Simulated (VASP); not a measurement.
# Vibrational modes of CoSi₂

CoSi₂ in the cubic space group Fm3̄m; a = 5.267 Å. Drawn are two of the zone-centre modes. The arrows give direction and relative size of each atom's displacement. Modes computed with PBEsol+D3(BJ) in VASP (12 × 12 × 12 k-points), at the computed lattice constants.

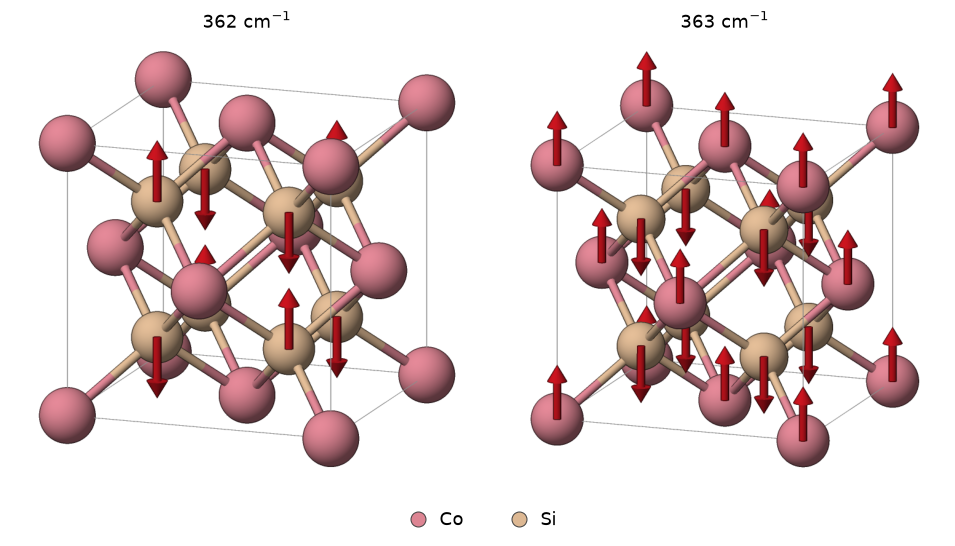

- The mode at 362 cm⁻¹ is threefold, so the motion can also point elsewhere; in it the Co atom stays at rest and the Si atoms move.
- The mode at 363 cm⁻¹ is threefold, so the motion can also point elsewhere; in it Si has 51 % of the kinetic energy.

The run is spin-polarised.

Run time: 3.1 min on 8 MPI ranks of AMD EPYC 7R43 (Zen 3), shared host (VASP, finite displacements, PBEsol+D3(BJ), spin-polarised, CoSi2, 3 atoms, k-mesh 12×12×12, cutoff 450 eV).
